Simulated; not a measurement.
# Valence photoemission of IrO₂: which shell makes which peak

IrO₂ (space group P4₂/mnm, No. 136), a = 4.505 Å and c = 3.159 Å. A PBE+U calculation by the program (a plane-wave cutoff of 420 eV and 6 × 6 × 8 k-points); the density of states was taken on 10 × 10 × 14 k-points. An effective U acts on Ir d (0.8 eV). Each shell's density of states is weighted with its atomic cross section and broadened (Gaussian of 0.35 eV, Lorentzian of 0.05 eV growing by 0.05 eV per eV of depth).

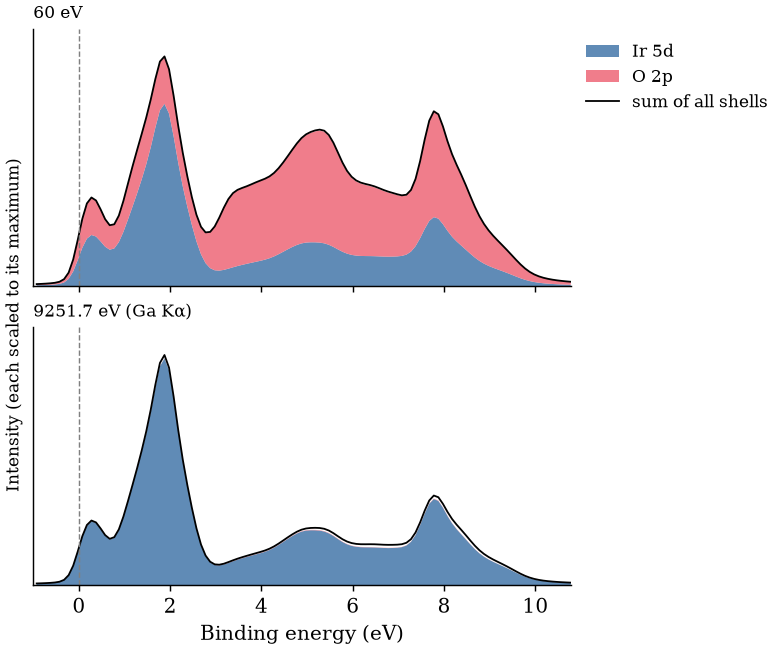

At 60 eV the plotted intensity is a mix of O 2p (56 %) and Ir 5d (43 %). At 9251.7 eV the plotted intensity is almost purely Ir 5d (96 %). The share of Ir 5d grows the most on going to the higher photon energy. Between 60 and 9251.7 eV the cross section per electron falls by a factor of 1.7 × 10⁷ for O 2p and of 47000 for Ir 5d.

Kohn–Sham levels stand in for ionisation energies here, which is an approximation. The run has no spin–orbit coupling, which matters for Ir.

Cost of the run (SCF, bands and DOS, PBE+U, spin-polarised, IrO2, 6 atoms, k-mesh 6×6×8, cutoff 420 eV, dense mesh 10×10×14): 85 s of wall time on 2 threads of Arm Neoverse V2, shared host.
